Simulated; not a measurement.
# Infrared lines of HfO₂

HfO₂ (space group Fm3̄m, No. 225), a = 5.045 Å. Zone-centre modes computed with PBEsol by linear response (a plane-wave cutoff of 420 eV and 8 × 8 × 8 k-points), at the computed lattice constants. Each line is drawn with a width of 12 cm⁻¹, chosen for the plot; the lines are those of transverse modes, and the longitudinal ones of polar modes lie higher.

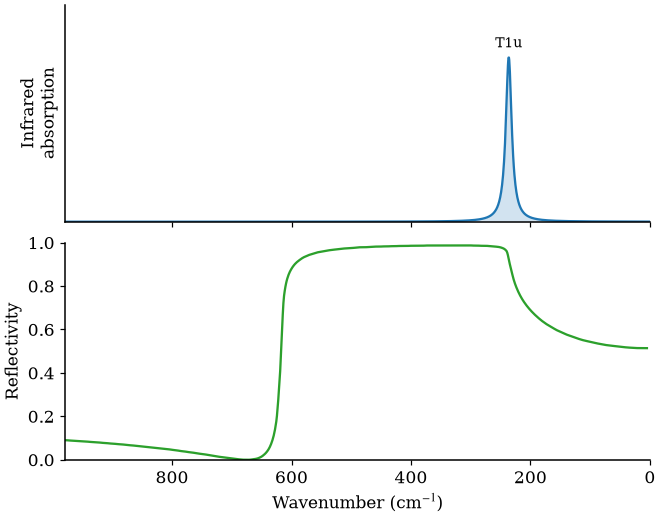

Of the 9 modes at the zone centre three are acoustic. The other 6 lie at two frequencies. Only the T1u mode at 236.3 cm⁻¹ shows in the infrared spectrum. The vibrations raise the dielectric constant from 5.38 (electrons alone) to 36.7. By the Lyddane–Sachs–Teller relation the longitudinal partner of the single infrared mode then lies at 617 cm⁻¹. More than 80 % of the light is reflected from about 225 to 610 cm⁻¹: the reststrahlen band. The reflectivity treats each mode as an oscillator whose damping is assumed to be 2 % of its frequency.

```
frequency (cm⁻¹)  modes  symmetry  infrared (strongest = 100)
           236.3      3       T1u                         100
           580.2      3       T2g                           0
```

Pure HfO₂ takes this form only at high temperature.

The run (DFPT phonons, PBEsol, HfO2, 3 atoms, k-mesh 8×8×8, cutoff 420 eV) took 8.8 s on 4 threads of Arm Neoverse V2, shared host.
